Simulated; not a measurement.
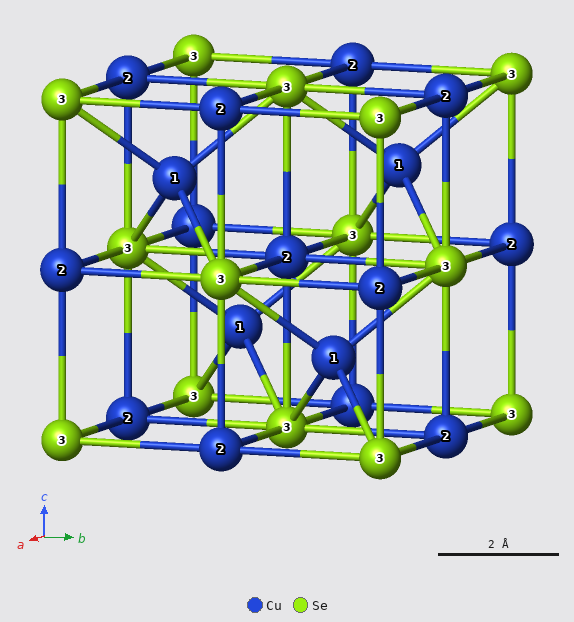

Fig. 1: The structure (ball-and-stick view of the cell 4 times as large as that of the calculation, set on its symmetry axes, seen slightly off an axis; atoms are numbered from 1 in the order of the input).

Single-point calculation of Cu2Se

System: Cu2Se (F-43m, 3 atoms in the cell).
Method: DFT PBEsol, scalar-relativistic, plane waves, PAW, no spin polarisation.

The structure derives from an entry of the Crystallography Open Database. It belongs to a series of runs on one base structure; here: volume 15.931 Å³/atom. Figures and captions count atoms from 1; the log counts them from 0 in places.

### Input
```yaml
crystal:
  lattice:
    - [0.0, 2.8803235065, 2.8803235065]
    - [2.8803235065, 0.0, 2.8803235065]
    - [2.8803235065, 2.8803235065, 0.0]
  atoms:
    - { symbol: Cu, position: [0.75, 0.75, 0.75] }
    - { symbol: Cu, position: [0.5, 0.5, 0.5] }
    - { symbol: Se, position: [0.0, 0.0, 0.0] }
basis:
  ecutwfc: 420
  ecutrho_ratio: 4
kpoints:
  mp_grid: { grid: [10, 10, 10] }
hamiltonian:
  xc: pbesol
scf:
  occupations: { method: gaussian, width: 0.05 }
output:
  forces: true
  stress: true
  eigenvalues: true
```

Hardware: 8 threads of AMD EPYC (Zen 5), 64 GiB of memory available, shared host.

Launched with:
```bash
dft run input.yaml --threads 8 --pin off --max-ram 15360MiB --backend cpu --events-out ev --progress --plain --runs-dir out
```

### Log
```
Engine: dft, x86_64-unknown-linux-gnu
Pseudopotentials: kind: paw
Pseudopotential: Cu, paw, valence charge 19, recommended cutoff 420 eV (normal), Cu.paw
Pseudopotential: Se, paw, valence charge 16, recommended cutoff 420 eV (normal), Se.paw
Functional definition: PBEsol
  exchange = pbesol_x
  correlation = pbesol_c
Crystal: 3 atoms, lattice volume = 47.792 Å³
Basis set: ecut = 420 eV, 941 PW (Γ), exchange–correlation on 60×60×60 points (8 copies of the dense FFT grid, shifted against one another)
Bands: 33, of which v1, the nominal top of the filled ones, is band 27 counted from 1 (26 counted from 0)
Symmetry: 24 space group operations
Space group: F-43m (ITA 216), of the structure as read, at distance tolerance 3.6e-5 Å
k-points: 47 of 1000 (time reversal used)
Non-local potential: Cu, projectors of the file, l = 0: 3, l = 1: 2, l = 2: 3, l = 3: 1
Non-local potential: Se, projectors of the file, l = 0: 2, l = 1: 2, l = 2: 3, l = 3: 1
PAW form: soft (Blöchl's): semilocal exchange-correlation on the pseudo side does not see the compensation charge
PAW frozen core: Cu, regenerated for the run's functional, and the local potential with it (the file was generated under x = pbe(κ = 0.804, μ = 0.2195149727645171), c = pbe(β = 0.06672455060314922))
PAW frozen core: Se, regenerated for the run's functional, and the local potential with it (the file was generated under x = pbe(κ = 0.804, μ = 0.2195149727645171), c = pbe(β = 0.06672455060314922))
PAW one-centre angular grid: Cu, 590 points (default); XC on 64 Gauss nodes
PAW one-centre angular grid: Se, 590 points (default); XC on 64 Gauss nodes
Initial density: superposition of atomic densities (neutral atoms: chi_scale 0, normalization atom), corrected by the library's trained network
Initial wavefunctions: pseudopotential atomic-orbital guess
Functional: x = pbesol(κ = 0.804, μ = 0.12345679012345678), c = pbesol(β = 0.046)
SCF iter   1: F=—  HF=-18601.601569 eV  |F-HF|=—  |Δ(HF+E_count)|=         —  Δρ=1.23e-2  dr2=4.47e-2  ethr=1.77e-3  ⟨swp⟩=5.3  Hψ=5433  notcnv=0  defer=13
preconditioner: auto → none  [insulator: Δε(μ)=0.086 eV  Ē_g=9.470 eV  σ=0.050 eV  W_gap=0.76  n_scr=14 (ndim 8)  ℏωp=28.4 eV  f_vac=0.067  D(μ)=0.45/eV (n_scr^D=0)  ε∞_Penn≈10.0]
SCF iter   2: F=—  HF=-18601.616310 eV  |F-HF|=—  |Δ(HF+E_count)|=   1.47e-2  Δρ=1.96e-2  dr2=1.24e-1  ethr=8.29e-5  ⟨swp⟩=2.0  Hψ=3411  notcnv=0  defer=67
SCF iter   3: F=—  HF=-18601.591644 eV  |F-HF|=—  |Δ(HF+E_count)|=   2.47e-2  Δρ=4.16e-3  dr2=5.75e-3  ethr=8.29e-5  ⟨swp⟩=2.0  Hψ=2968  notcnv=0  defer=67
SCF iter   4: F=—  HF=-18601.590775 eV  |F-HF|=—  |Δ(HF+E_count)|=   8.70e-4  Δρ=1.84e-3  dr2=8.60e-4  ethr=1.07e-5  ⟨swp⟩=2.0  Hψ=2221  notcnv=0  defer=20
automatic band count: iteration 4 solves 32 bands in place of 33: the levels show a gap, and the empty bands left out lie too high to hold charge; the band table lists the bands solved (type scf.n_extra_bands for more)
SCF iter   5: F=—  HF=-18601.590632 eV  |F-HF|=—  |Δ(HF+E_count)|=   1.43e-4  Δρ=5.07e-4  dr2=4.21e-5  ethr=1.59e-6  ⟨swp⟩=2.0  Hψ=1867  notcnv=0  defer=22
SCF iter   6: F=—  HF=-18601.590646 eV  |F-HF|=—  |Δ(HF+E_count)|=   1.36e-5  Δρ=1.32e-4  dr2=4.97e-6  ethr=7.80e-8  ⟨swp⟩=1.1  Hψ=1480  notcnv=0  defer=22
SCF iter   7: F=-18601.590645 eV  HF=-18601.590645 eV  |F-HF|=2.01e-8  |Δ(HF+E_count)|=   5.46e-7  Δρ=1.06e-5  dr2=3.62e-8  ethr=1.85e-10  ⟨swp⟩=6.7  Hψ=7117  notcnv=0
SCF 1 converged in 7 iterations: F = -18601.590645 eV  dr2 = 3.62e-8
  greatest PAW one-centre occupation: 1.000 electrons in one spin orbital (limit 2), on the Cu atom at site 1 (counted from 0), in its partial waves of l = 0
```

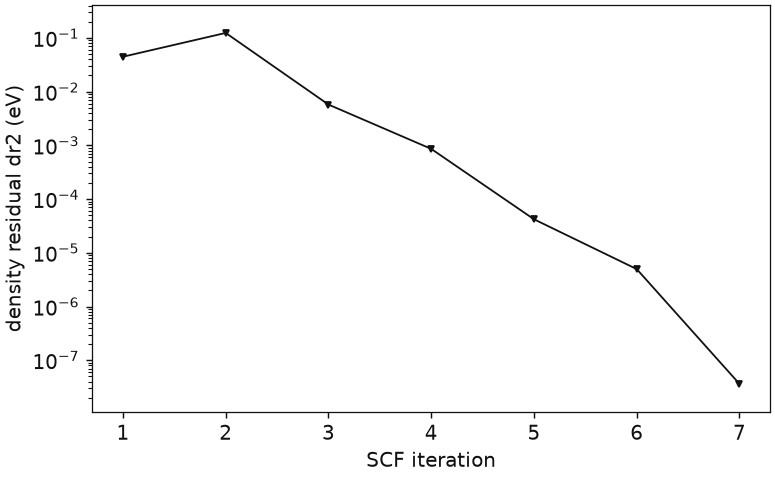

Fig. 2: Convergence of the self-consistent field: density residual dr2 against the SCF iteration. The residual comes down, with one marked jump up, by a factor of about 3, at step 2.

```
SCF converged after 7 iterations
Free energy (F): -18601.590645 eV
Harris-Foulkes:  -18601.590645 eV  (|F-HF|=2.01e-8)
Internal energy: -18601.590164 eV  (E = F + TS)
E sigma→0 (E₀):  -18601.590404 eV
Entropy (-TS):   -0.000481 eV (-0.160 meV/atom)
Fermi energy:    12.782231 eV
--- Per-component energies (eV) ---
  E_band       = -1179.100528
  E_kinetic    = 719.283006
  E_local      = -11629.984848  (includes V_loc(G=0)·N_el)
  E_nonlocal   = 209.136657
  E_hartree    = 5279.340596
  E_xc         = -278.920191
  E_vxc        = -325.692355  (∫ρ·V_xc dr)
  E_paw        = -5136.520252  (= ΣΔE_a)
  E_vpaw       = -710.545133  (= ΣTr[D̂ρ^β])
  E_aug_tail   = -0.000035  (compensation charges beyond the density's cutoff)
  E_ewald      = -7765.345952
  E_core_change = 1.420855  (= ΣΔE_core)
  E_smearing   = -0.000481  (= −TS)
  E_closure    = 0.000000  (closes the sum)
  Σ components = -18601.590645   (vs F -18601.590645, Δ=0.00e0)
--- Forces (eV/Å), atoms counted from 1 ---
  atom   1  Cu    -0.00000000     0.00000000    -0.00000000
  atom   2  Cu     0.00000000    -0.00000000     0.00000000
  atom   3  Se    -0.00000000    -0.00000000     0.00000000
  max |Σ_I F_I| component: 2.08e-17 eV/Å
--- Stress (GPa, compression-positive) ---
       -3.498076      -0.000000      -0.000000
       -0.000000      -3.498076       0.000000
       -0.000000       0.000000      -3.498076
  P = ⅓ Tr σ = -3.4981 GPa (-34.981 kbar)
--- Band table (eV; the first three rows and the last of 47) ---
  k-point 0: bands = ["-99.6085", "-98.6910", "-57.1471", "-57.1471", "-57.1471", "-56.2517", "-56.2517", "-56.2517", "-35.6085", "-35.6085", "-35.6085", "-35.6053", "-35.6053", "-1.7997", "8.3096", "8.3096", "8.3096", "9.4056", "9.4056", "10.3173", "10.3173", "10.3173", "11.0858", "11.0858", "11.1388", "12.5948", "12.5948", "12.5948", "18.1299", "18.1299", "18.1299", "21.1562"]
  k-point 1: bands = ["-99.6085", "-98.6910", "-57.1471", "-57.1471", "-57.1471", "-56.2518", "-56.2517", "-56.2517", "-35.6085", "-35.6085", "-35.6085", "-35.6053", "-35.6053", "-1.7294", "8.0145", "8.2890", "8.2890", "9.4389", "9.4389", "10.1159", "10.2930", "10.2930", "11.0828", "11.0828", "11.2182", "12.5986", "12.5986", "12.8938", "17.6791", "18.0976", "18.0976", "20.7761"]
  k-point 2: bands = ["-99.6085", "-98.6910", "-57.1471", "-57.1471", "-57.1471", "-56.2518", "-56.2517", "-56.2517", "-35.6085", "-35.6085", "-35.6085", "-35.6053", "-35.6053", "-1.5346", "7.3048", "8.2390", "8.2390", "9.5122", "9.5122", "9.8207", "10.2504", "10.2504", "11.0729", "11.0729", "11.2732", "12.6066", "12.6066", "13.4207", "17.1659", "17.8001", "17.8001", "20.6673"]
  k-point 46: bands = ["-99.6084", "-98.6910", "-57.1476", "-57.1475", "-57.1467", "-56.2524", "-56.2515", "-56.2514", "-35.6086", "-35.6084", "-35.6083", "-35.6054", "-35.6052", "-0.6836", "6.6756", "7.5286", "7.8635", "9.0879", "9.5869", "9.6232", "9.7640", "10.1802", "10.8400", "10.9907", "11.0102", "11.1425", "11.1991", "14.8774", "17.4273", "17.4907", "19.4569", "21.8550"]
```

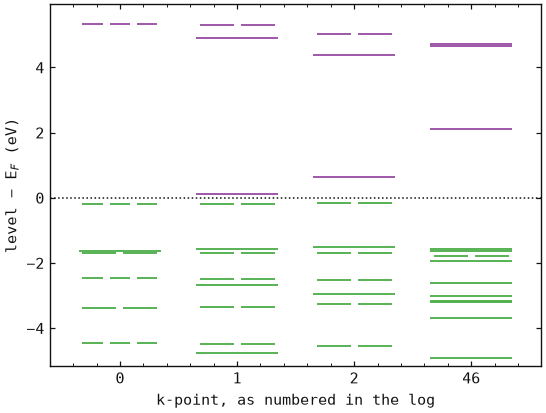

Fig. 3: Kohn–Sham levels near the Fermi level (dotted) at the few k-points that the log prints; levels within 0.02 eV of each other stand side by side. The system is metallic on the full mesh.

### Summary

- outcome: converged
- space group (tolerance 0.01 Å): F-43m (216)
- electrons treated: 54
- free energy: −18601.5906 eV
- Fermi energy: 12.782 eV
- gap on the k-point mesh: none (metallic)
- pressure: −3.50 GPa
- largest force (length of the vector): under 0.001 eV/Å
- peak memory: 0.54 GiB

Timing: the PBEsol single point behind this (3 atoms in its input) took 0.43 s on 8 threads of AMD EPYC 9R45 (Zen 5). The machine was shared, so the time is rough. The program was a development build.
